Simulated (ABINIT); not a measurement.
## In2S3 (R-3c): G0W0 in ABINIT against the bands in the self-energy

Aim: move the bands in the self-energy of a G0W0 run on In2S3 (R-3c) over a wide range.

Method: PBEsol and many-body steps on it, plane waves, in ABINIT 10.8.3.

## Step 1: The starting structure

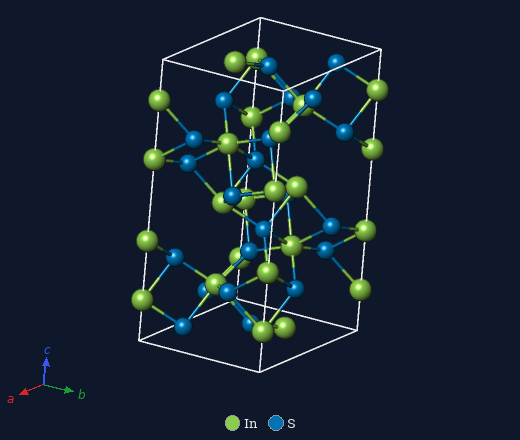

Start, viewed from a free direction; indium green, sulfur blue. This picture shows the conventional cell, with its axes. Some periodic images of atoms are drawn too.

The cell and positions come from the Crystallography Open Database and are kept as given unless a step says otherwise.

## Step 2: Screening, 2×2×2 mesh, 398 bands, screening to 176.9 eV

This step: ABINIT 10.8.3; RPA screening on PBEsol, plane waves, norm-conserving pseudopotentials.

The RPA dielectric matrix is built and inverted for each q.

Input file run.abi:

```
acell 3*1.0 Angstrom
rprim 
  3.280500000020 1.893997558088 5.856666666700
  -3.280500000020 1.893997558088 5.856666666700
  0.000000000000 -3.787995116177 5.856666666700
ntypat 2
znucl 49 16
natom 10
typat 1 1 1 1 2 2 2 2 2 2
xred 
  0.355000000000 0.355000000000 0.355000000000
  0.145000000000 0.145000000000 0.145000000000
  0.645000000000 0.645000000000 0.645000000000
  0.855000000000 0.855000000000 0.855000000000
  0.560000000000 0.940000000000 0.250000000000
  0.250000000000 0.560000000000 0.940000000000
  0.940000000000 0.250000000000 0.560000000000
  0.440000000000 0.060000000000 0.750000000000
  0.750000000000 0.440000000000 0.060000000000
  0.060000000000 0.750000000000 0.440000000000
pp_dirpath "pseudos"
pseudos "In.upf, S.upf"
ecut 31
ngkpt 2 2 2
nshiftk 1
shiftk 0 0 0
kptopt 1
chksymbreak 0
istwfk *1
occopt 1
irdwfk 1
optdriver 3
nband 398
ecuteps 6.5
inclvkb 2
awtr 1
symchi 1
indata_prefix "in"
outdata_prefix "out"
tmpdata_prefix "tmp"
```

Run with:

```console
$ OMP_NUM_THREADS=1 mpirun -n 8 abinit run.abi > log
```

What it wrote:

```text
.Version 10.8.3 of ABINIT. v10.8.2 released Aug 2026.

 Symmetries : space group R-3 c (#167); Bravais hR (rhombohedral)
[... echo of the input left out ...]
== DATASET  1 ==================================================================
-   mpi_nproc: 8, omp_nthreads: 1 (-1 if OMP is not activated)

--- !DatasetInfo
iteration_state: {dtset: 1, }
dimensions: {natom: 10, nkpt: 4, mband: 398, nsppol: 1, nspinor: 1, nspden: 1, mpw: 12219, }
cutoff_energies: {ecut:  31.0, pawecutdg:  -1.0, }
electrons: {nelect:   8.80000000E+01, charge:   0.00000000E+00, occopt:   1.00000000E+00, tsmear:   1.00000000E-02, }

 SCREENING: Calculation of the susceptibility and dielectric matrices

 Based on a program developped by R.W. Godby, V. Olevano, G. Onida, and L. Reining.
 Incorporated in ABINIT by V. Olevano, G.-M. Rignanese, and M. Torrent.
.Using double precision arithmetic ; gwpc =  8

[... cell and pseudopotentials left out ...]
--------------------------------------------------------------------------------

 ==== K-mesh for the wavefunctions ====
 Number of points in the irreducible wedge :     4
[... list of points left out ...]
 Together with 12 symmetry operations and time-reversal symmetry
 yields     8 points in the full Brillouin Zone.

 ==== Q-mesh for the screening function ====
 Number of points in the irreducible wedge :     4
[... list of points left out ...]
 Together with 12 symmetry operations and time-reversal symmetry
 yields     8 points in the full Brillouin Zone.

 setmesh: FFT mesh size selected  =    50x   50x   50
          total number of points  =       125000

 vcoul_init : cutoff-mode = AUXILIARY_FUNCTION
 q-points for optical limit:   1
     1)      0.000010    0.000020    0.000030

- screening: taking advantage of time-reversal symmetry
- Maximum band index for partially occupied states nbvw = 44
- Remaining bands to be divided among processors   nbcw = 354
- Number of bands treated by each node ~44

 Number of electrons calculated from density =   88.0000; Expected =   88.0000
 average of density, n =  0.059726
 r_s =    1.5870
 omega_plasma =   23.5743 [eV]

 calculating chi0 at frequencies [eV] :
  1    0.000000E+00    0.000000E+00
  2    0.000000E+00    2.357426E+01

--------------------------------------------------------------------------------
  q-point number  1        q = ( 0.000000, 0.000000, 0.000000) [r.l.u.]
--------------------------------------------------------------------------------
[... chi0 elements left out ...]
 For q-point:  0.000010 0.000020 0.000030
  dielectric constant =  41.7150
  dielectric constant without local fields =  43.8409

  Average fulfillment of the sum rule on Im[epsilon] for q-point    1 :     85.15  [%]
[... wings left out ...]
  q-point number  2        q = ( 0.500000, 0.000000, 0.000000) [r.l.u.]
--------------------------------------------------------------------------------
[... chi0 elements left out ...]
  Average fulfillment of the sum rule on Im[epsilon] for q-point    2 :     91.10  [%]

 [... 2 further q-points ...]
```

Elapsed: 2.9 min, on 8 MPI ranks of AMD EPYC 9B45 (Zen 5), shared host; peak memory 7.9 GiB; 23 min of CPU time.

This step gave:

- ε∞ with local fields, on this mesh, along the program's q direction: 41.72
- the same without local fields: 43.84
- plasma frequency: 23.57 eV
- plane waves in the screening matrix: 1183

Local fields lower ε∞ by 5 %. On a Γ-centred mesh this coarse the value itself is usually too large, while a short band sum pulls it down.

## Step 3: 52 bands

This step: G0W0 on PBEsol, plane waves, norm-conserving pseudopotentials.

run.abi, as its differences from that of step 2:

```diff
@@ -31,8 +31,17 @@
 irdwfk 1
-optdriver 3
-nband 398
+optdriver 4
+nband 52
+gwcalctyp 0
+ecutsigx 31
+symsigma 1
+nkptgw 2
+kptgw 
+  0.5000000000 0.0000000000 0.0000000000
+  0.0000000000 0.0000000000 0.0000000000
+bdgw 
+  43 46
+  43 46
 ecuteps 6.5
-inclvkb 2
-awtr 1
-symchi 1
+irdscr 1
+ppmodel 1
 indata_prefix "in"
```

What it wrote:

```text
.Version 10.8.3 of ABINIT. v10.8.2 released Aug 2026.

 Symmetries : space group R-3 c (#167); Bravais hR (rhombohedral)
[... echo of the input left out ...]
== DATASET  1 ==================================================================
-   mpi_nproc: 8, omp_nthreads: 1 (-1 if OMP is not activated)

--- !DatasetInfo
iteration_state: {dtset: 1, }
dimensions: {natom: 10, nkpt: 4, mband: 52, nsppol: 1, nspinor: 1, nspden: 1, mpw: 12219, }
cutoff_energies: {ecut:  31.0, pawecutdg:  -1.0, }
electrons: {nelect:   8.80000000E+01, charge:   0.00000000E+00, occopt:   1.00000000E+00, tsmear:   1.00000000E-02, }

 SIGMA: Calculation of the GW corrections

 Based on a program developped by R.W. Godby, V. Olevano, G. Onida, and L. Reining.
 Incorporated in ABINIT by V. Olevano, G.-M. Rignanese, and M. Torrent.
.Using double precision arithmetic ; gwpc =  8

[... cell and pseudopotentials left out ...]
--------------------------------------------------------------------------------

 ==== K-mesh for the wavefunctions ====
 Number of points in the irreducible wedge :     4
[... list of points left out ...]
 Together with 12 symmetry operations and time-reversal symmetry
 yields     8 points in the full Brillouin Zone.

 ==== Q-mesh for screening function ====
 Number of points in the irreducible wedge :     4
[... list of points left out ...]
 Together with 12 symmetry operations and time-reversal symmetry
 yields     8 points in the full Brillouin Zone.

 vcoul_init : cutoff-mode = AUXILIARY_FUNCTION
 q-points for optical limit:   1
     1)      0.000010    0.000020    0.000030
 setmesh: FFT mesh size selected  =    72x   72x   72
          total number of points  =       373248

 Number of electrons calculated from density =   88.0000; Expected =   88.0000
 average of density, n =  0.059726
 r_s =    1.5870
 omega_plasma =   23.5743 [eV]

 === KS Band Gaps ===
  >>>> For spin  1
   Minimum direct gap =   0.6855 [eV], located at k-point      :   0.0000  0.0000  0.0000
   Fundamental gap    =   0.6104 [eV], Top of valence bands at :   0.5000  0.0000  0.0000
                                       Bottom of conduction at :   0.0000  0.0000  0.0000
 SIGMA fundamental parameters:
 PLASMON POLE MODEL  1
 number of plane-waves for SigmaX                12219
 number of plane-waves for SigmaC and W           1183
 number of plane-waves for wavefunctions         12219
 number of bands                                    52
 number of independent spin polarizations            1
 number of spinorial components                      1
 number of k-points in IBZ                           4
 number of q-points in IBZ                           4
 number of symmetry operations                      12
 number of k-points in BZ                            8
 number of q-points in BZ                            8
 number of frequencies for dSigma/dE                 9
 frequency step for dSigma/dE [eV]                0.25
 number of omega for Sigma on real axis              0
 max omega for Sigma on real axis  [eV]           0.00
 zcut for avoiding poles [eV]                     0.10

 EPSILON^-1 parameters (SCR file):
 dimension of the eps^-1 matrix on file           1183
 dimension of the eps^-1 matrix used              1183
 number of plane-waves for wavefunctions         12219
 number of bands                                   398
 number of q-points in IBZ                           4
 number of frequencies                               2
 number of real frequencies                          1
 number of imag frequencies                          1

 matrix elements of self-energy operator (all in [eV])

 Perturbative Calculation

--- !SelfEnergy_ee
iteration_state: {dtset: 1, }
kpoint     : [   0.500,    0.000,    0.000, ]
spin       : 1
KS_gap     :    2.398
QP_gap     :    3.123
Delta_QP_KS:    0.725
data: !SigmaeeData |
     Band     E0 <VxcDFT>   SigX SigC(E0)      Z dSigC/dE  Sig(E)    E-E0       E
       43   4.173 -13.255 -15.488   4.448   0.805  -0.242 -11.471   1.784   5.957
       44   4.173 -13.255 -15.488   4.448   0.805  -0.242 -11.471   1.784   5.957
       45   6.570 -12.226  -8.492  -0.738   0.838  -0.194  -9.716   2.509   9.080
       46   6.570 -12.226  -8.492  -0.738   0.838  -0.194  -9.716   2.509   9.080

--- !SelfEnergy_ee
iteration_state: {dtset: 1, }
kpoint     : [   0.000,    0.000,    0.000, ]
spin       : 1
KS_gap     :    0.685
QP_gap     :    1.378
Delta_QP_KS:    0.692
data: !SigmaeeData |
     Band     E0 <VxcDFT>   SigX SigC(E0)      Z dSigC/dE  Sig(E)    E-E0       E
       43   4.098 -13.116 -15.484   4.489   0.804  -0.244 -11.412   1.704   5.801
       44   4.098 -13.116 -15.484   4.489   0.804  -0.244 -11.412   1.704   5.801
       45   4.783 -12.975  -9.150  -0.955   0.835  -0.198 -10.579   2.396   7.179
       46   6.558 -12.534  -9.099  -0.566   0.828  -0.207 -10.157   2.376   8.934

== END DATASET(S) ==============================================================
================================================================================

 -outvars: echo values of variables after computation  --------
           etotal      0.0000000000E+00
            nband          52
             nkpt           4
          spgroup         167
 [... the other variables as echoed above ...]

 Calculation completed.
```

Wall time 15 s (8 MPI ranks); peak memory 5.2 GiB; 2 min of CPU time.

This step gave:

```
G0W0 gap on the points computed              : 1.222 eV
starting gap on the mesh                     : 0.6106 eV
k of the valence top                         : 0.5, 0, 0
k of the conduction bottom                   : 0, 0, 0
Z at the valence top                         : 0.805
Z at the conduction bottom                   : 0.835
least direct G0W0 gap on the computed points : 1.378 eV
```

## Step 4: 55 bands

run.abi, as its differences from that of step 3:

```diff
@@ -32,3 +32,3 @@
 optdriver 4
-nband 52
+nband 55
 gwcalctyp 0
```

What it wrote:

```text
.Version 10.8.3 of ABINIT. v10.8.2 released Aug 2026.

 Symmetries : space group R-3 c (#167); Bravais hR (rhombohedral)
[... echo of the input left out ...]
== DATASET  1 ==================================================================
-   mpi_nproc: 8, omp_nthreads: 1 (-1 if OMP is not activated)

--- !DatasetInfo
iteration_state: {dtset: 1, }
dimensions: {natom: 10, nkpt: 4, mband: 55, nsppol: 1, nspinor: 1, nspden: 1, mpw: 12219, }
cutoff_energies: {ecut:  31.0, pawecutdg:  -1.0, }
electrons: {nelect:   8.80000000E+01, charge:   0.00000000E+00, occopt:   1.00000000E+00, tsmear:   1.00000000E-02, }

 SIGMA: Calculation of the GW corrections

 Based on a program developped by R.W. Godby, V. Olevano, G. Onida, and L. Reining.
 Incorporated in ABINIT by V. Olevano, G.-M. Rignanese, and M. Torrent.
.Using double precision arithmetic ; gwpc =  8

[... cell and pseudopotentials left out ...]
--------------------------------------------------------------------------------

 ==== K-mesh for the wavefunctions ====
 Number of points in the irreducible wedge :     4
[... list of points left out ...]
 Together with 12 symmetry operations and time-reversal symmetry
 yields     8 points in the full Brillouin Zone.

 ==== Q-mesh for screening function ====
 Number of points in the irreducible wedge :     4
[... list of points left out ...]
 Together with 12 symmetry operations and time-reversal symmetry
 yields     8 points in the full Brillouin Zone.

 vcoul_init : cutoff-mode = AUXILIARY_FUNCTION
 q-points for optical limit:   1
     1)      0.000010    0.000020    0.000030
 setmesh: FFT mesh size selected  =    72x   72x   72
          total number of points  =       373248

 Number of electrons calculated from density =   88.0000; Expected =   88.0000
[...]
number of omega for Sigma on real axis              0
 max omega for Sigma on real axis  [eV]           0.00
 zcut for avoiding poles [eV]                     0.10

 EPSILON^-1 parameters (SCR file):
 dimension of the eps^-1 matrix on file           1183
 dimension of the eps^-1 matrix used              1183
 number of plane-waves for wavefunctions         12219
 number of bands                                   398
 number of q-points in IBZ                           4
 number of frequencies                               2
 number of real frequencies                          1
 number of imag frequencies                          1

 matrix elements of self-energy operator (all in [eV])

 Perturbative Calculation

--- !SelfEnergy_ee
iteration_state: {dtset: 1, }
kpoint     : [   0.500,    0.000,    0.000, ]
spin       : 1
KS_gap     :    2.398
QP_gap     :    3.021
Delta_QP_KS:    0.623
data: !SigmaeeData |
     Band     E0 <VxcDFT>   SigX SigC(E0)      Z dSigC/dE  Sig(E)    E-E0       E
       43   4.173 -13.255 -15.488   4.327   0.803  -0.246 -11.574   1.681   5.854
       44   4.173 -13.255 -15.488   4.327   0.803  -0.246 -11.574   1.681   5.854
       45   6.570 -12.226  -8.492  -0.963   0.832  -0.202  -9.922   2.304   8.874
[...]
--- !SelfEnergy_ee
iteration_state: {dtset: 1, }
kpoint     : [   0.000,    0.000,    0.000, ]
spin       : 1
KS_gap     :    0.685
QP_gap     :    1.297
Delta_QP_KS:    0.612
data: !SigmaeeData |
     Band     E0 <VxcDFT>   SigX SigC(E0)      Z dSigC/dE  Sig(E)    E-E0       E
[...]
45   4.783 -12.975  -9.150  -1.154   0.830  -0.205 -10.757   2.218   7.001
       46   6.558 -12.534  -9.099  -0.739   0.824  -0.214 -10.313   2.221   8.779

== END DATASET(S) ==============================================================
================================================================================

 -outvars: echo values of variables after computation  --------
           etotal      0.0000000000E+00
            nband          55
             nkpt           4
          spgroup         167
 [... the other variables as echoed above ...]

 Calculation completed.
```

It took 15 s on 8 MPI ranks; peak memory 5.2 GiB.

Numbers from this step:

```
G0W0 gap on the points computed              : 1.147 eV
starting gap on the mesh                     : 0.6106 eV
k of the valence top                         : 0.5, 0, 0
k of the conduction bottom                   : 0, 0, 0
Z at the valence top                         : 0.803
Z at the conduction bottom                   : 0.83
least direct G0W0 gap on the computed points : 1.298 eV
```

## Step 5: 75 bands

run.abi, as its differences from that of step 4:

```diff
@@ -32,3 +32,3 @@
 optdriver 4
-nband 55
+nband 75
 gwcalctyp 0
```

What it wrote:

```text
.Version 10.8.3 of ABINIT. v10.8.2 released Aug 2026.

 Symmetries : space group R-3 c (#167); Bravais hR (rhombohedral)
[... echo of the input left out ...]
== DATASET  1 ==================================================================
-   mpi_nproc: 8, omp_nthreads: 1 (-1 if OMP is not activated)

--- !DatasetInfo
iteration_state: {dtset: 1, }
dimensions: {natom: 10, nkpt: 4, mband: 75, nsppol: 1, nspinor: 1, nspden: 1, mpw: 12219, }
cutoff_energies: {ecut:  31.0, pawecutdg:  -1.0, }
electrons: {nelect:   8.80000000E+01, charge:   0.00000000E+00, occopt:   1.00000000E+00, tsmear:   1.00000000E-02, }

 SIGMA: Calculation of the GW corrections

 Based on a program developped by R.W. Godby, V. Olevano, G. Onida, and L. Reining.
 Incorporated in ABINIT by V. Olevano, G.-M. Rignanese, and M. Torrent.
.Using double precision arithmetic ; gwpc =  8

[... cell and pseudopotentials left out ...]
--------------------------------------------------------------------------------

 ==== K-mesh for the wavefunctions ====
 Number of points in the irreducible wedge :     4
[... list of points left out ...]
 Together with 12 symmetry operations and time-reversal symmetry
 yields     8 points in the full Brillouin Zone.

 ==== Q-mesh for screening function ====
 Number of points in the irreducible wedge :     4
[... list of points left out ...]
 Together with 12 symmetry operations and time-reversal symmetry
 yields     8 points in the full Brillouin Zone.

 vcoul_init : cutoff-mode = AUXILIARY_FUNCTION
 q-points for optical limit:   1
     1)      0.000010    0.000020    0.000030
 setmesh: FFT mesh size selected  =    72x   72x   72
          total number of points  =       373248

 Number of electrons calculated from density =   88.0000; Expected =   88.0000
[...]
number of omega for Sigma on real axis              0
 max omega for Sigma on real axis  [eV]           0.00
 zcut for avoiding poles [eV]                     0.10

 EPSILON^-1 parameters (SCR file):
 dimension of the eps^-1 matrix on file           1183
 dimension of the eps^-1 matrix used              1183
 number of plane-waves for wavefunctions         12219
 number of bands                                   398
 number of q-points in IBZ                           4
 number of frequencies                               2
 number of real frequencies                          1
 number of imag frequencies                          1

 matrix elements of self-energy operator (all in [eV])

 Perturbative Calculation

--- !SelfEnergy_ee
iteration_state: {dtset: 1, }
kpoint     : [   0.500,    0.000,    0.000, ]
spin       : 1
KS_gap     :    2.398
QP_gap     :    2.937
Delta_QP_KS:    0.540
data: !SigmaeeData |
     Band     E0 <VxcDFT>   SigX SigC(E0)      Z dSigC/dE  Sig(E)    E-E0       E
       43   4.173 -13.255 -15.488   3.569   0.788  -0.269 -12.202   1.053   5.226
       44   4.173 -13.255 -15.488   3.569   0.788  -0.269 -12.202   1.053   5.226
       45   6.570 -12.226  -8.492  -1.776   0.813  -0.230 -10.633   1.592   8.163
[...]
--- !SelfEnergy_ee
iteration_state: {dtset: 1, }
kpoint     : [   0.000,    0.000,    0.000, ]
spin       : 1
KS_gap     :    0.685
QP_gap     :    1.215
Delta_QP_KS:    0.530
data: !SigmaeeData |
     Band     E0 <VxcDFT>   SigX SigC(E0)      Z dSigC/dE  Sig(E)    E-E0       E
[...]
45   4.783 -12.975  -9.150  -1.956   0.813  -0.230 -11.455   1.520   6.303
       46   6.558 -12.534  -9.099  -1.498   0.807  -0.239 -10.970   1.564   8.122

== END DATASET(S) ==============================================================
================================================================================

 -outvars: echo values of variables after computation  --------
           etotal      0.0000000000E+00
            nband          75
             nkpt           4
          spgroup         167
 [... the other variables as echoed above ...]

 Calculation completed.
```

The job ended after 20 s (8 MPI ranks; peak memory 5.2 GiB).

Numbers from this step:

```yaml
g0w0_gap_on_the_points_computed: 1.077 eV
starting_gap_on_the_mesh: 0.6106 eV
k_of_the_valence_top: 0.5, 0, 0
k_of_the_conduction_bottom: 0, 0, 0
z_at_the_valence_top: 0.788
z_at_the_conduction_bottom: 0.813
least_direct_g0w0_gap_on_the_computed_points: 1.215 eV
```

(Continued in part 2 of 2.)

[Paths, hosts, dates, memory and timing lines, banners, echoed tables and standing remarks are left out of the program output.]

[Logs are printed without paths, hosts, clocks, repeated set-up lines and the standing remarks that a program may print on its own settings, such as how far it seeks lower states.]

[Runs of the session that timed out or met a known fault of the program may be left out.]

[Hosts, paths, dates, database ids (printed as entryN), source tags and the programs' standing remarks are cut or masked in the printed files.]

[G0W0 gaps are taken among the corrected bands and points alone; a level outside them can change the order at an edge.]

[Where the unnamed code stands beside ABINIT at settings called matched, ABINIT's density can come from a denser mesh and the files from another edition; pairs whose starting gaps differed by over 0.03 eV were left out, so agreement reads better than it is.]
